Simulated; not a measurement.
# SrMnSbF: which moments are parallel?

SrMnSbF, tetragonal, space group P4/nmm (No. 129). Collinear spins, PBEsol. Red arrows stand for moments up, blue ones for moments down; the arrows' direction in space is only a way to draw them. Other atoms are drawn small. Thin lines mark a cell that repeats in the calculation.

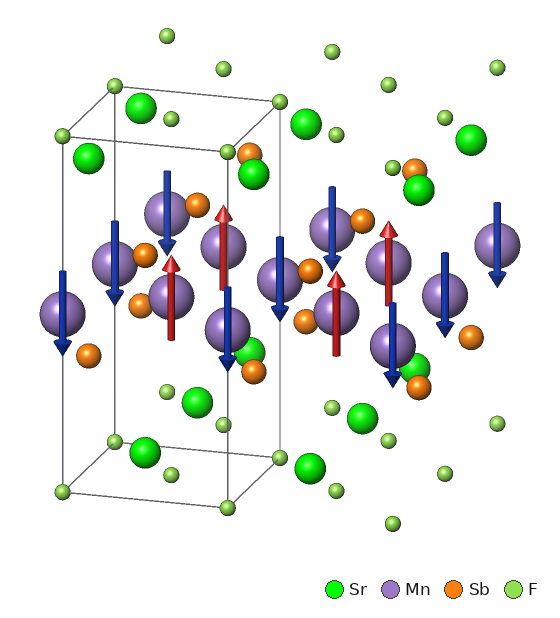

The Mn atoms carry 4.02 μB each, as the program attributes them to the atoms. Counted once each, as many moments point up as down, so the order is antiferromagnetic; the picture shows some atoms more than once. Seen from any one Mn atom, all four Mn at 3.15 Å are antiparallel; all four Mn at 4.45 Å are parallel; all four Mn at 6.30 Å are parallel. Without a Hubbard U, PBEsol tends to make the moments of such a compound too small and may leave it a metal where the real one insulates. One run doesn't tell whether another order has a lower energy.

Measured cost: 81 s on 4 threads of Arm Neoverse V2, shared host (SCF, PBEsol, spin-polarised, SrMnSbF, 8 atoms, k-mesh 10×10×6, cutoff 420 eV).
